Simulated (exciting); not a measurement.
Consider RbCl, space group Pm-3m.

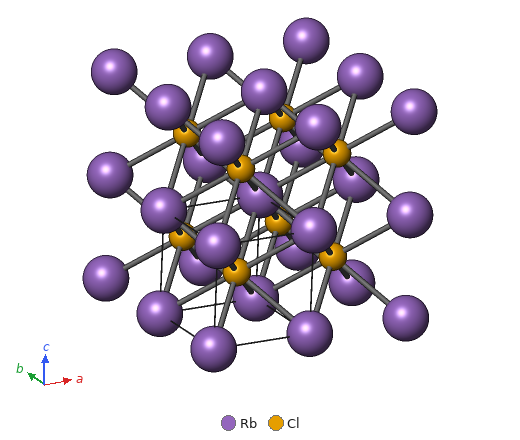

The structure (rubidium purple, chlorine orange). 2×2×2 cells are drawn. Some periodic images of atoms are drawn too.

```xyz
2
Lattice="3.7400 0.0000 0.0000 0.0000 3.7400 0.0000 0.0000 0.0000 3.7400" Properties=species:S:1:pos:R:3 pbc="T T T"
Rb    0.0000    0.0000    0.0000
Cl    1.8700    1.8700    1.8700
```

Absorber: atom 1, with 8 Cl at 3.24 Å (cubic, site symmetry m-3m). Method: exciting, all-electron LAPW+lo, LDA, exchange and screened direct term (singlet BSE), 4×4×4 shifted k points, 25 conduction bands, |G+q| up to 3 bohr⁻¹ (2 in the exchange term), full RPA screening with nempty = 48, Lorentzian half width 0.64 eV.

Question: Predict the Rb L₃ near-edge structure at this level.

Bound core exciton? Yes on this mesh: the first bright state (over 5 % of the brightest) lies at -1.66 eV from the Kohn–Sham onset and at -2.23 eV from the lowest bare transition of its own mesh. Maxima (height): -0.5 eV (1.00), 6.0 eV (0.35), 13.2 eV (0.21) and 18.8 eV (0.17).

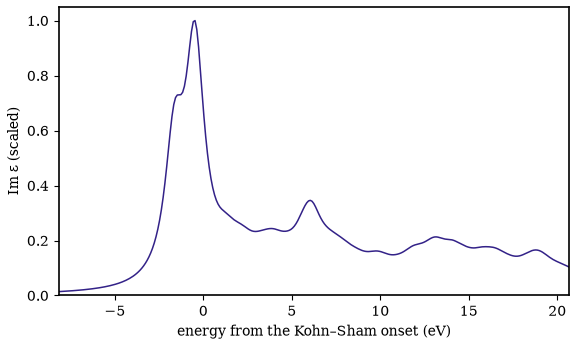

Energy from the Kohn–Sham onset, core level to the lowest empty state found on the meshes used; Im ε in relative units.

A mesh of 64 points doesn't converge binding energies, and fine structure above the first lines is partly noise of the mesh. The kernel cutoff is low for a compact core orbital, so the effect of exchange is a lower bound. The zero comes from the unshifted 4×4×4 ground-state mesh; it is exact only where the band minimum lies on that mesh. The conduction states carry no spin here, so the exchange coupling to the spinor core hole is only partly held. This core level is treated alone, with no coupling to its spin–orbit partner. The structure is a published determination, not relaxed.

Wall times in the study that this comes from, which may hold more runs than are used here (exciting, LDA, LAPW, RbCl, 2 atoms, k-mesh 4×4×4), all on 2 MPI ranks of Arm Neoverse V2, shared host:

| run | empty bands | runs | wall time |
| --- | --- | --- | --- |
| SCF | – | 2 | 12 s each |
| core-level BSE | 25 | 1 | 20 min |

Each time is that of one step. Some steps read the files of earlier runs, which need not all be listed here.

[Banner, clock and machine lines of the logs are left out without a mark of their own.]

[Logs are printed without paths, hosts, clocks, repeated set-up lines and the standing remarks that a program may print on its own settings, such as how far it seeks lower states.]

[Hosts, paths, dates, database ids (printed as entryN), source tags and the programs' standing remarks are cut or masked in the printed files.]
